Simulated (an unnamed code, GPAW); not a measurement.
# WS2 (model structure): second-harmonic generation and kin

How strongly does WS2 (model structure) double the frequency of light? The structure is a model built here, which may or may not match a known phase. The cell is first relaxed with the unnamed code.

Calculated with GPAW 26.7.0; DFT, LDA, plane-wave PAW (GPAW data sets), scalar-relativistic, independent-particle second-harmonic generation.

### 1. The starting structure

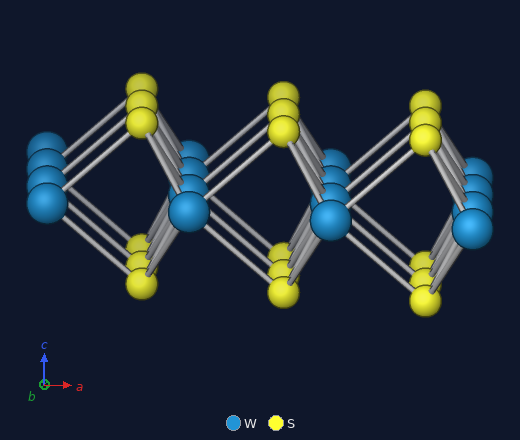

The starting structure, seen nearly edge on (tungsten blue, sulfur yellow). 3×3×1 cells are drawn. Bonds to atoms that aren't drawn are left out. Some periodic images of atoms are drawn too.

The cell holds 3 atoms: 1 W and 2 S. Cell: a = 3.232 Å, b = 3.232 Å, c = 30.184 Å, α = 90.0°, β = 90.0°, γ = 120.0°. All Mo replaced by W in a single layer of MoS2. Vacuum lies along c. The height across the vacuum is the one that the program set for its solve, not the one typed.

### 2. Relaxation

Spectra hang on bond lengths, so the cell is first brought to its minimum.

This step: DFT, LDA, plane-wave PAW, default files, scalar-relativistic, relaxation (unnamed code).

Input file input.yaml:

```yaml
crystal:
  lattice:
    - [3.2316835169, 0.0, 0.0]
    - [-1.6158417585, 2.7987200227, 0.0]
    - [0.0, 0.0, 19.130296]
  atoms:
    - { symbol: W, position: [0.0, 0.0, 0.5] }
    - { symbol: S, position: [0.6666666667, 0.3333333333, 0.41656653] }
    - { symbol: S, position: [0.6666666667, 0.3333333333, 0.58343347] }
  periodic: [true, true, false]
kpoints:
  mp_grid: { grid: [8, 8, 1] }
scf:
  occupations: { method: fermi_dirac, width: 0.05 }
hamiltonian:
  xc: lda
output:
  forces: true
  stress: true
relax:
  f_tol: 0.02
  max_steps: 50
  cell: {}
```

Command:

```console
> dft run input.yaml --threads 1 --pin off --max-ram 4096MiB --backend cpu --events-out ev --progress --plain --runs-dir out
```

Numbers of over 12 decimals in the logs are rounded to 6 here.

What it wrote:

```text
[...]
F+E_penalty+E_count = -11871.58323675 eV   max|allowed force component| = 1.087e-3 eV/Å   (the final SCF, on the basis selected at the relaxed cell)
  cell:  # Å, volume = 255.3282 Å³
    - [3.125306, 2.7917341248905427e-11, 0.0]
    - [-1.562653, 2.706595, 0.0]
    - [0.0, 0.0, 30.184428]
  atoms:
    - { symbol: W, position: [3.2895497025451866e-17, 4.111937129797065e-18, 0.316890] }
    - { symbol: S, position: [0.666667, 0.333333, 0.265193] }
    - { symbol: S, position: [0.666667, 0.333333, 0.368588] }
[key lines of the parts left out:]
SCF converged after 6 iterations
Free energy (F): -11871.583237 eV
Fermi energy:    -4.968959 eV
P = ½ c Tr σ = 0.0076 N/m
```

Elapsed: 12 s, on 1 thread of Intel Xeon 6975P-C (Granite Rapids), shared host; peak memory 0.45 GiB.

With the open boundary the program solves in a cell lengthened to 30.2 Å along the normal; volumes below are of that cell.

Relaxation path:

```
step  energy less that of the first step (eV)  largest force component (eV/Å)  volume (Å³)
   1                                   0.0000                          1.3604       273.01
   2                                  -0.1848                          0.7476       252.42
   3                                  -0.2112                          0.1868       254.63
   4                                  -0.2129                          0.0034       255.90
   5                                  -0.2131                          0.0009       255.33
  6*                                  -0.2126                          0.0011       255.33
```

Relaxation steps marked * repeat the geometry before them on a plane-wave basis chosen anew for their cell, so energy and pressure can jump there.

The run keeps the 12 symmetry operations that it works with, so distortions that break them were not tested.

```
cell as run  before  after  change
      a (Å)   3.232  3.125  -3.3 %
      b (Å)   3.232  3.125  -3.3 %
```

The atoms that moved most (Å, along periodic axes as changes of fractional coordinates times the final cell, across vacuum about the mean position):

```
atom     dx     dy      dz  length
  S2  0.000  0.000   0.036   0.036
  S3  0.000  0.000  -0.036   0.036
```

The relaxed structure:

```cif
data_structure
_symmetry_space_group_name_H-M 'P 1'
_symmetry_Int_Tables_number 1
_cell_length_a 3.1253
_cell_length_b 3.1253
_cell_length_c 30.1844
_cell_angle_alpha 90.000
_cell_angle_beta 90.000
_cell_angle_gamma 120.000
_cell_volume 255.33
loop_
_atom_site_label
_atom_site_type_symbol
_atom_site_fract_x
_atom_site_fract_y
_atom_site_fract_z
_atom_site_occupancy
W1 W 0.00000 0.00000 0.31689 1
S2 S 0.66667 0.33333 0.26519 1
S3 S 0.66667 0.33333 0.36859 1
```

The relaxation ends with a largest force component of 0.0011 eV/Å.

### 3. Ground state

The self-consistent density comes first; it also tells whether there is a gap, which decides the occupations and the need for a Drude term.

This step: DFT, LDA, plane-wave PAW (GPAW data sets), scalar-relativistic, ground state (GPAW 26.7.0).

The cell differs from the one that the last finished run ended in (c 30.184 → 19.130 Å).

Input file gs.py:

```python
from ase import Atoms
from ase.dft.bandgap import bandgap
from gpaw import GPAW, PW, FermiDirac

atoms = Atoms(['W', 'S', 'S'],
              cell=[[3.125306313551, 0.000000000000, 0.000000000000],
                    [-1.562653156775, 2.706594662143, 0.000000000000],
                    [0.000000000000, 0.000000000000, 19.130296000000]],
              scaled_positions=[[0.000000000000, 0.000000000000, 0.500000000000],
                                [0.666666666667, 0.333333333333, 0.418429732400],
                                [0.666666666667, 0.333333333333, 0.581570267600]],
              pbc=[True, True, False])
atoms.calc = GPAW(mode=PW(400), xc='LDA', kpts={'size': (8, 8, 1), 'gamma': True},
                  occupations=FermiDirac(0.05), maxiter=150, txt='gs.txt')
print('energy (eV)', atoms.get_potential_energy())
print('Fermi level (eV)', atoms.calc.get_fermi_level())
print('valence electrons', atoms.calc.get_number_of_electrons())
print('gap (eV)', bandgap(atoms.calc, output=None)[0])
print('direct gap (eV)', bandgap(atoms.calc, direct=True, output=None)[0])
atoms.calc.write('gs.gpw')
```

Command:

```console
> OMP_NUM_THREADS=1 python gs.py
```

What it wrote:

```text
__  _  _
 | _ |_)|_||  |
 |__||  | ||/\| - 26.7.0

Versions:
  Python: 3.12.14
  ASE:    3.29.0
  Numpy:  2.5.5
  Scipy:  1.18.1
  Libxc:  7.0.0

Input parameters:
  mode=PW(ecut=400.0),
  kpts=MonkhorstPack(size=(8, 8, 1), gamma=True),
  maxiter=150,
  occupations=Occupations(name='fermi-dirac', width=0.05, fixmagmom=False),
  xc=XC(name='LDA')

Diagonalizing LCAO Hamiltonian
Converting LCAO to pw mode

            S

[...]
|         18 |         4.202 |     0.000 |
|         19 |         4.403 |     0.000 |

Gap: 2.328 eV
Transition (v -> c):
  (s=0, k=0, n=12, [0.00, 0.00, 0.00]) -> (s=0, k=4, n=13, [0.38, -0.12, 0.00])
Direct/indirect transitions are different
Direct gap: 2.454 eV
Transition at: (s=0, k=6, n=12, [0.38, 0.38, 0.00])
vacuum-level: 4.551  # V

--- standard output ---
energy (eV) -24.825309
Fermi level (eV) -0.455030
valence electrons 26.0
gap (eV) 2.328182
direct gap (eV) 2.454142
[key lines of the parts left out:]
Converged in 14 steps
Free energy:     -24.825309
dipole moment: (-2.195252, -12.195761, 0.000022)  # |e|*Ang
```

This step gave:

| Item | Value |
| --- | --- |
| energy | -24.83 eV |
| Fermi energy | -0.4550 eV |
| gap on the k-mesh | 2.328 eV |
| direct gap on the mesh | 2.454 eV |
| electrons | 26 |

There is a gap, 2.33 eV on this mesh (points off the mesh can give less).

### 4. Momentum matrix elements

First the matrix elements, on the mesh without point-group folding.

This step: DFT, LDA, plane-wave PAW (GPAW data sets), scalar-relativistic, bands at fixed density, momentum matrix elements (GPAW 26.7.0).

Input file nlo.py:

```python
from ase.dft.bandgap import bandgap
from gpaw import GPAW, FermiDirac
from gpaw.nlopt.matrixel import make_nlodata

calc = GPAW('gs.gpw').fixed_density(kpts={'size': (24, 24, 1), 'gamma': True}, nbands=32, convergence={'bands': 26},
                                    occupations=FermiDirac(0.001), symmetry={'point_group': False, 'time_reversal': True}, txt='nlo.txt')
print('gap (eV)', bandgap(calc, output=None)[0])
print('direct gap (eV)', bandgap(calc, direct=True, output=None)[0])
print('top band over the Fermi level (eV)', min(calc.get_eigenvalues(kpt=k)[25] for k in range(len(calc.get_ibz_k_points()))) - calc.get_fermi_level())
calc.write('nlo.gpw', mode='all')
make_nlodata('nlo.gpw', ni=0, nf=26).write('mml.npz')
```

Command:

```console
> OMP_NUM_THREADS=1 python nlo.py
```

What it wrote:

```text
Diagonalizing LCAO Hamiltonian
Converting LCAO to pw mode
convergence criteria:
- Maximum integral of absolute [eigenst]ate change: 4e-08 eV^2 / valence electron
maximum number of iterations: 150

SCF iterations
|iter     |      energy | eigst |  dens |
|iter:   1||             | +2.10 |       |
|iter:   2||             | +0.87 |       |
|iter:   3||             | -0.32 |       |
[...]
|iter:  10||             | -6.75 |       |
|iter:  11||             | -7.34 |       |
|iter:  12||             | -7.85c|       |
SCF steps: 12
  __  _  _
 | _ |_)|_||  |
[...]
Versions:
  Python: 3.12.14
  ASE:    3.29.0
  Numpy:  2.5.5
  Scipy:  1.18.1
  Libxc:  7.0.0

Input parameters:
  mode=PW(ecut=400.0),
  convergence={'bands': 26},
  gpts=array([15, 15, 90]),
  kpts=MonkhorstPack(size=(24, 24, 1), gamma=True),
  maxiter=150,
  nbands=32,
  occupations=Occupations(name='fermi-dirac', width=0.001, fixmagmom=False),
  parallel={},
  symmetry=Symmetry(point_group=False),
  xc=XC(name='LDA')

--- standard output ---
gap (eV) 1.988096
direct gap (eV) 1.988096
top band over the Fermi level (eV) 9.686382
Calculating momentum matrix elements for spin channel 0.
```

This step gave:

* direct gap on the mesh: 1.988 eV

### 5. Second-harmonic generation

The second-order response, which needs sums over three bands.

This step: DFT, LDA, plane-wave PAW (GPAW data sets), scalar-relativistic, independent-particle second-harmonic generation (GPAW 26.7.0).

Input file shg.py:

```python
import numpy as np
from gpaw.mpi import world
from gpaw.nlopt.basic import NLOData
from gpaw.nlopt.shg import get_shg

nlodata = NLOData.load('mml.npz', comm=world)
w = np.linspace(0.05, 6, 121)
for pol in ['xxy']:
    x = get_shg(nlodata, freqs=w, eta=0.05, pol=pol, eshift=1.0, gauge='lg', out_name=f'shg_{pol}.npy')
    np.savetxt(f'shg_{pol}.txt', np.c_[w, x[1].real * 1e12, x[1].imag * 1e12], fmt='%.5g', header='eV, Re and Im chi(2) in pm/V')
```

Command:

```console
> OMP_NUM_THREADS=1 python shg.py
```

What it wrote:

```text

--- standard output ---
Calculating SHG spectrum (in 1 cores).
Calculation in the lg gauge for element xxy.
```

Numbers from this step:

```
largest chi(2) component at low energy : 34.19 nm pm/V
largest chi(2) at a resonance          : 484.8 nm pm/V
```

The |χ(2)(−2ω;ω,ω)|, xxy by pump photon energy:

```
pump photon energy (eV)  |χ(2)(−2ω;ω,ω)|, xxy (nm pm/V)
                    0.5                            38.5
                    1.0                            58.1
                    1.5                             184
                    2.0                             389
                    2.5                            76.9
                    3.0                             259
                    3.5                             137
                    4.0                             140
                    4.5                             211
                    5.0                             164
                    5.5                             230
                    6.0                            70.9
```

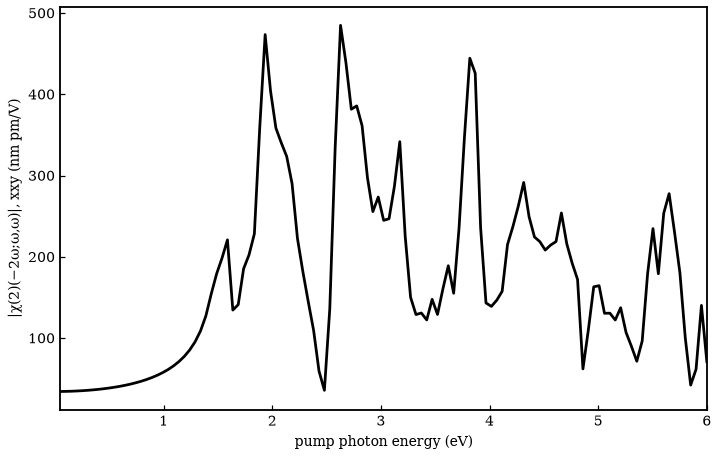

|χ(2)(−2ω;ω,ω)|, xxy, plotted against pump photon energy.

### 6. Shift current

The shift current is the intrinsic part of the bulk photovoltaic effect.

This step: DFT, LDA, plane-wave PAW (GPAW data sets), scalar-relativistic, independent-particle shift current (GPAW 26.7.0).

Input file shift.py:

```python
import numpy as np
from ase.units import Ha
from gpaw.mpi import world
from gpaw.nlopt.basic import NLOData
from gpaw.nlopt.shift import get_shift

nlodata = NLOData.load('mml.npz', comm=world)
w = np.linspace(0.0, 8, 121)
for pol in ['xxy']:
    x = get_shift(nlodata, freqs=w, eta=0.05, pol=pol, eshift=1.0 / Ha, Etol=0.01, out_name=f'shift_{pol}.npy')
    np.savetxt(f'shift_{pol}.txt', np.c_[w, x[1].real * 1e6], fmt='%.5g', header='eV, sigma in uA/V^2')
```

Command:

```console
> OMP_NUM_THREADS=1 python shift.py
```

What it wrote:

```text

--- standard output ---
Calculating shift current (in 1 cores).
Calculation for element xxy.
```

Numbers from this step:

| Property | Result |
| --- | --- |
| largest shift conductivity in size | 58.47 nm uA/V² |

The shift-current conductivity, xxy by photon energy:

```
photon energy (eV)  shift-current conductivity, xxy (nm uA/V²)
               0.0                                           0
               0.5                                      0.0129
               1.0                                      0.0295
               1.5                                      0.0561
               2.0                                       0.110
               2.5                                       0.271
               3.0                                        4.70
               3.5                                        7.38
               4.0                                        25.7
               4.5                                        12.5
               5.0                                       -47.9
               5.5                                        7.31
               6.0                                        9.54
               6.5                                       -3.56
               7.0                                       -6.28
               7.5                                       -13.6
               8.0                                       -18.0
```

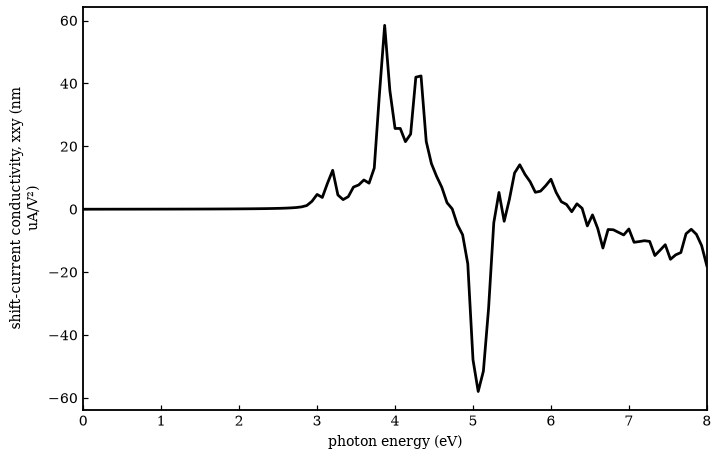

Shift-current conductivity, xxy against photon energy.

### 7. Summary of results

```json
{"largest chi(2) component at low energy (second-harmonic generation, xxy, scissors 1 eV)": "34.2 nm pm/V", "largest shift conductivity in size (shift current, scissors 1 eV)": "58.5 nm uA/V²"}
```

In words: The largest component at low energy is 34.2 nm pm/V with a scissors shift of 1 eV; the highest resonance of the components run reaches 485 nm pm/V on the program's fine grid, a height that hangs on mesh and broadening. Heights and fine structure depend on the k-mesh and the broadening typed. These are independent-particle sums without local fields or excitons; the scissors shift is typed, and χ(2) falls as the gap grows. The scripts print values over the cell's volume; the tables give them times the cell height, 1.91 nm. Spin-orbit coupling is left out although heavy atoms are present. Besides steps told in other documents, this task had 1 run with a known fault of program or setting; those not told in a step above aren't shown.

[Machine, clock and banner lines and Python warnings are left out of the logs.]

[Logs are printed without paths, hosts, clocks, repeated set-up lines and the standing remarks that a program may print on its own settings, such as how far it seeks lower states.]

[Hosts, paths, dates, database ids (printed as entryN), source tags and the programs' standing remarks are cut or masked in the printed files.]
